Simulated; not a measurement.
## Single-point calculation, with input and output: Ti$_{3}$O

Ti$_{3}$O (slab, 4 atoms in the cell), computed with DFT, LDA, plane waves, PAW, no spin polarisation.

The structure derives from an entry of the Crystallography Open Database.

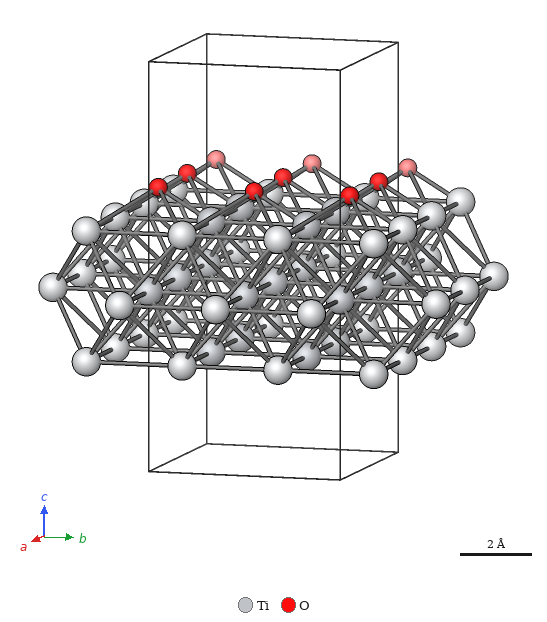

**Figure 1.** The structure (ball-and-stick view of the 2 × 2 repeat of the cell, with the vacuum cut short, seen slightly off an axis; neighbours outside the cell are drawn fainter).

The input
```yaml
crystal:
  lattice:
    - [2.8293575038, 0.0, 0.0]
    - [0.0, 2.8293575038, 0.0]
    - [0.0, 0.0, 19.2350534438]
  atoms:
    - { symbol: Ti, position: [0.5, 0.5, 0.2079536723] }
    - { symbol: Ti, position: [0.0, 0.0, 0.3050337065] }
    - { symbol: Ti, position: [0.5, 0.5, 0.4021331922] }
    - { symbol: O, position: [0.6666666667, 1.0, 0.453092105] }
basis:
  ecutwfc: 420
kpoints:
  mp_grid: { grid: [9, 9, 1] }
hamiltonian:
  xc: lda
scf:
  occupations: { method: tetrahedron_uncorrected }
  mixing: { algorithm: broyden, beta: 0.5 }
output:
  forces: true
  eigenvalues: true
efield:
  axis: 3
  dipole_correction: true
  ramp_width: 0.04
accuracy: low
```

Launch command:
```bash
dft run input.yaml --threads 1 --pin off --max-ram 3072MiB --backend cpu --events-out ev --progress --plain --runs-dir out
```

Log
```
Engine: dft, x86_64-unknown-linux-gnu
Pseudopotentials: kind: paw
Pseudopotential: Ti, paw, valence charge 12, recommended cutoff 420 eV (normal), Ti.paw
Pseudopotential: O, paw, valence charge 6, recommended cutoff 420 eV (normal), O.paw
Functional definition: SPW92
  exchange = slater_x
  correlation = pw_c
Crystal: 4 atoms, lattice volume = 153.982 Å³
Basis set: ecut = 420 eV, 3029 PW (Γ)
Bands: 26, of which v1, the nominal top of the filled ones, is band 21 counted from 1 (20 counted from 0)
Symmetry: 2 space group operations
Space group: Pm (ITA 6), of the structure as read, at distance tolerance 5.4e-5 Å
k-points: 25 of 81 (time reversal used)
Non-local potential: Ti, projectors of the file, l = 0: 3, l = 1: 2, l = 2: 3, l = 3: 1
Non-local potential: O, projectors of the file, l = 0: 2, l = 1: 2, l = 2: 1
PAW form: soft (Blöchl's): semilocal exchange-correlation on the pseudo side does not see the compensation charge
PAW frozen core: Ti, regenerated for the run's functional, and the local potential with it (the file was generated under x = pbe(κ = 0.804, μ = 0.2195149727645171), c = pbe(β = 0.06672455060314922))
PAW frozen core: O, regenerated for the run's functional, and the local potential with it (the file was generated under x = pbe(κ = 0.804, μ = 0.2195149727645171), c = pbe(β = 0.06672455060314922))
PAW one-centre angular grid: Ti, 590 points (default); XC on 64 Gauss nodes
PAW one-centre angular grid: O, 110 points (default); XC on 64 Gauss nodes
Initial density: superposition of atomic densities (neutral atoms: chi_scale 0, normalization atom), corrected by the library's trained network
Initial wavefunctions: pseudopotential atomic-orbital guess
Functional: x = slater, c = lda
SCF iter   1: F=—  HF=-7905.963275 eV  |F-HF|=—  |Δ(HF+E_count)|=         —  Δρ=1.76e-2  dr2=5.14e0  ethr=1.77e-3  p=-0.018 e·Å  D=-2.07e-2 V/Å  ΔV_dip=0.40 eV  dr2_dipole=1.85e0  V_vac-E_F(+/−)=4.52/4.13 eV  ⟨swp⟩=8.4  Hψ=3429  notcnv=0
efield: sawtooth ramp at fractional position 0.8105 (placed from the atoms, in the widest stretch of the axis that holds none; the zero of the levels goes with the place), width 0.0400; the density the first Hamiltonian is built on has a dipole p = -0.018 e·Å; the dipole correction subtracts the counter field D = -2.07e-2 V/Å, which shifts the + side's vacuum level by +0.40 eV against the − side's; the planar-averaged density in the ramp window peaks in size at 9.2e-5 e/Å³
preconditioner: auto → none  [metal: no gap  n_scr=12 (ndim 8)  ℏωp=12.7 eV  f_vac=0.585  sad-step TF]
SCF iter   2: F=—  HF=-7905.948870 eV  |F-HF|=—  |Δ(HF+E_count)|=   1.44e-2  Δρ=2.21e-2  dr2=3.00e0  ethr=1.77e-3  p=-0.017 e·Å  D=-2.01e-2 V/Å  ΔV_dip=0.39 eV  dr2_dipole=4.90e-1  V_vac-E_F(+/−)=4.66/4.27 eV  ⟨swp⟩=2.6  Hψ=1180  notcnv=0  defer=14  κ⁻¹=1.0e0(r=1)
SCF iter   3: F=—  HF=-7906.215300 eV  |F-HF|=—  |Δ(HF+E_count)|=   2.66e-1  Δρ=3.58e-2  dr2=6.95e0  ethr=1.77e-3  p=-0.111 e·Å  D=-1.30e-1 V/Å  ΔV_dip=2.50 eV  dr2_dipole=7.45e-3  V_vac-E_F(+/−)=6.78/4.28 eV  ⟨swp⟩=4.1  Hψ=1544  notcnv=0  defer=13  κ⁻¹=2.4e-1(r=2)
SCF iter   4: F=—  HF=-7905.884758 eV  |F-HF|=—  |Δ(HF+E_count)|=   3.31e-1  Δρ=1.36e-2  dr2=2.72e0  ethr=1.77e-3  p=-0.099 e·Å  D=-1.16e-1 V/Å  ΔV_dip=2.23 eV  dr2_dipole=9.82e-1  V_vac-E_F(+/−)=6.05/3.82 eV  ⟨swp⟩=2.7  Hψ=1131  notcnv=0  defer=11  κ⁻¹=1.5e-2(r=3)
SCF iter   5: F=—  HF=-7905.807665 eV  |F-HF|=—  |Δ(HF+E_count)|=   7.71e-2  Δρ=3.94e-3  dr2=4.06e-2  ethr=1.77e-3  p=-0.061 e·Å  D=-7.13e-2 V/Å  ΔV_dip=1.37 eV  dr2_dipole=1.38e-2  V_vac-E_F(+/−)=5.66/4.29 eV  ⟨swp⟩=2.2  Hψ=979  notcnv=0  defer=14  κ⁻¹=5.1e-4(r=4)
SCF iter   6: F=—  HF=-7905.803869 eV  |F-HF|=—  |Δ(HF+E_count)|=   3.80e-3  Δρ=1.55e-3  dr2=8.72e-3  ethr=9.67e-5  p=-0.070 e·Å  D=-8.26e-2 V/Å  ΔV_dip=1.59 eV  dr2_dipole=1.01e-3  V_vac-E_F(+/−)=5.87/4.28 eV  ⟨swp⟩=2.8  Hψ=1143  notcnv=0  defer=13  κ⁻¹=1.2e-4(r=5)
SCF iter   7: F=—  HF=-7905.803951 eV  |F-HF|=—  |Δ(HF+E_count)|=   8.22e-5  Δρ=1.07e-3  dr2=2.92e-3  ethr=2.08e-5  p=-0.074 e·Å  D=-8.72e-2 V/Å  ΔV_dip=1.68 eV  dr2_dipole=2.14e-5  V_vac-E_F(+/−)=5.89/4.21 eV  ⟨swp⟩=2.6  Hψ=973  notcnv=0  defer=13  κ⁻¹=3.8e-5(r=6)
SCF iter   8: F=—  HF=-7905.803835 eV  |F-HF|=—  |Δ(HF+E_count)|=   1.16e-4  Δρ=2.47e-4  dr2=3.06e-4  ethr=6.96e-6  p=-0.075 e·Å  D=-8.77e-2 V/Å  ΔV_dip=1.69 eV  dr2_dipole=1.04e-4  V_vac-E_F(+/−)=5.96/4.27 eV  ⟨swp⟩=2.4  Hψ=959  notcnv=0  defer=13  κ⁻¹=5.8e-6(r=7)
SCF iter   9: F=—  HF=-7905.803870 eV  |F-HF|=—  |Δ(HF+E_count)|=   3.50e-5  Δρ=7.27e-5  dr2=1.08e-5  ethr=7.28e-7  p=-0.076 e·Å  D=-8.91e-2 V/Å  ΔV_dip=1.71 eV  dr2_dipole=8.81e-8  V_vac-E_F(+/−)=5.98/4.27 eV  ⟨swp⟩=2.7  Hψ=990  notcnv=0  defer=13  κ⁻¹=5.3e-7(r=8)
SCF iter  10: F=—  HF=-7905.803874 eV  |F-HF|=—  |Δ(HF+E_count)|=   4.50e-6  Δρ=1.83e-5  dr2=1.53e-6  ethr=2.56e-8  p=-0.076 e·Å  D=-8.91e-2 V/Å  ΔV_dip=1.71 eV  dr2_dipole=3.78e-7  V_vac-E_F(+/−)=5.98/4.27 eV  ⟨swp⟩=3.0  Hψ=1190  notcnv=0  defer=13  κ⁻¹=4.4e-8(r=8)
SCF iter  11: F=—  HF=-7905.803874 eV  |F-HF|=—  |Δ(HF+E_count)|=   1.93e-7  Δρ=7.93e-6  dr2=8.29e-7  ethr=3.65e-9  p=-0.076 e·Å  D=-8.91e-2 V/Å  ΔV_dip=1.71 eV  dr2_dipole=2.54e-7  V_vac-E_F(+/−)=5.99/4.27 eV  ⟨swp⟩=2.2  Hψ=911  notcnv=0  defer=13  κ⁻¹=1.8e-8(r=8)
SCF iter  12: F=-7905.803874 eV  HF=-7905.803874 eV  |F-HF|=4.42e-8  |Δ(HF+E_count)|=   8.92e-9  Δρ=2.53e-6  dr2=3.71e-8  ethr=2.38e-10  p=-0.076 e·Å  D=-8.91e-2 V/Å  ΔV_dip=1.71 eV  dr2_dipole=1.24e-8  V_vac-E_F(+/−)=5.99/4.27 eV  ⟨swp⟩=6.0  Hψ=2833  notcnv=0
SCF 1 converged in 12 iterations: F = -7905.803874 eV  dr2 = 3.71e-8
  greatest PAW one-centre occupation: 0.999 electrons in one spin orbital (limit 2), on the Ti atom at site 2 (counted from 0), in its partial waves of l = 0
```

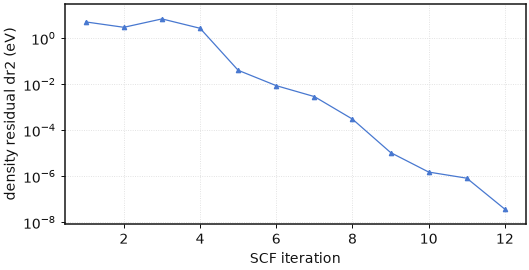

**Figure 2.** Convergence of the self-consistent field: density residual dr2 against the SCF iteration. The residual comes down, with one marked jump up, by a factor of about 2.5, at step 3.

```
SCF converged after 12 iterations
Stability not checked: this state was not tested for a lower state beside it, because the mixer in use, unlike msr1, does not test its closes by its own steps (another_mixer; see scf.mixing.algorithm and scf.lower_state_search)
Free energy (F): -7905.803874 eV
Harris-Foulkes:  -7905.803874 eV  (|F-HF|=4.42e-8)
Internal energy: -7905.803861 eV  (E = F + TS)
E sigma→0 (E₀):  -7905.803874 eV
Entropy (-TS):   -0.000013 eV (-0.003 meV/atom)
Fermi energy:    1.570667 eV
Dipole field:    D = -0.088907 V/Å  (p = -0.075656 e·Å, saw-weighted, corrected)
Work function:   Φ+ = 5.9838 eV   Φ− = 4.2736 eV
Levels:          The Fermi level and band energies are counted from a zero that moves with the ramp; work functions are not
--- Per-component energies (eV) ---
  E_band       = -938.188337
  E_kinetic    = 1000.747866
  E_local      = -32277.134781  (includes V_loc(G=0)·N_el)
  E_nonlocal   = 87.141346
  E_hartree    = 15632.757395
  E_xc         = -363.748309
  E_vxc        = -459.819981  (∫ρ·V_xc dr)
  E_paw        = -3145.719286  (= ΣΔE_a)
  E_vpaw       = -554.349647  (= ΣTr[D̂ρ^β])
  E_aug_tail   = 0.002783  (compensation charges beyond the density's cutoff)
  E_efield     = 0.003363  (sawtooth field / dipole correction)
  E_vefield    = -0.304452  (∫n·V_field dr)
  E_ewald      = 11159.070990
  E_core_change = 1.074772  (= ΣΔE_core)
  E_smearing   = -0.000013  (= −TS)
  E_closure    = -0.000000  (closes the sum)
  Σ components = -7905.803874   (vs F -7905.803874, Δ=0.00e0)
--- Forces (eV/Å), atoms counted from 1 ---
  atom   1  Ti     0.05435971     0.00000000     0.14863668
  atom   2  Ti    -0.12489388     0.00000000    -1.78079344
  atom   3  Ti    -0.23861607     0.00000000     1.62554763
  atom   4  O      0.30914504     0.00000000     0.00810471
  max |Σ_I F_I| component: 1.50e-3 eV/Å
--- Band table (eV; the first three rows and the last of 25) ---
  k-point 0: bands = ["-54.8074", "-54.5558", "-54.0787", "-31.5374", "-31.3716", "-31.2551", "-31.1554", "-30.9106", "-30.8428", "-30.5585", "-30.4273", "-30.3938", "-17.0726", "-4.4722", "-3.4819", "-3.4778", "-2.6993", "-1.5860", "-0.0705", "0.6191", "1.5652", "1.8127", "2.6733", "2.8377", "3.7258", "3.8390"]
  k-point 1: bands = ["-54.7967", "-54.5472", "-54.0744", "-31.5401", "-31.4677", "-31.2420", "-31.1461", "-30.9769", "-30.8350", "-30.5426", "-30.4756", "-30.3938", "-17.0024", "-4.2646", "-3.7494", "-3.0328", "-2.5807", "-1.3410", "0.0304", "0.5612", "1.5387", "1.9540", "2.6094", "2.8255", "3.4029", "3.5698"]
  k-point 2: bands = ["-54.7693", "-54.5253", "-54.0637", "-31.7593", "-31.4599", "-31.2489", "-31.1292", "-31.1163", "-30.8148", "-30.5809", "-30.5294", "-30.3944", "-16.8412", "-3.9860", "-3.6314", "-2.3450", "-2.2060", "-0.7936", "0.1241", "0.5305", "1.4484", "1.9977", "2.6017", "2.7551", "2.9826", "3.1823"]
  k-point 24: bands = ["-54.6597", "-54.4268", "-53.9869", "-32.0938", "-31.5820", "-31.3511", "-31.2850", "-31.2413", "-31.0774", "-30.7649", "-30.7564", "-30.6185", "-16.3280", "-4.5190", "-3.5062", "-2.1263", "-0.7765", "-0.4192", "0.0179", "0.1375", "1.4485", "1.6360", "2.5304", "3.6561", "4.1166", "4.4079"]
```

Summary

```tsv
quantity	value
outcome	converged
electrons treated	42
free energy	−7905.8039 eV
Fermi energy	1.571 eV
gap on the k-point mesh	none (metallic)
largest force (length of the vector)	1.785 eV/Å
hardware	1 thread of AMD EPYC (Zen 3), 32 GiB of memory available, shared host
wall time	11 s
peak memory	0.4 GiB
```

Remarks

Settings chosen away from the usual ones: scf.occupations.width removed; scf.occupations.method set to tetrahedron_uncorrected (from gaussian); scf.mixing.algorithm set to broyden; scf.mixing.beta set to 0.5; accuracy set to low. These settings are looser than, or depart from, a standard set-up, so the numbers are not reference values for this system. The input asks for low accuracy.
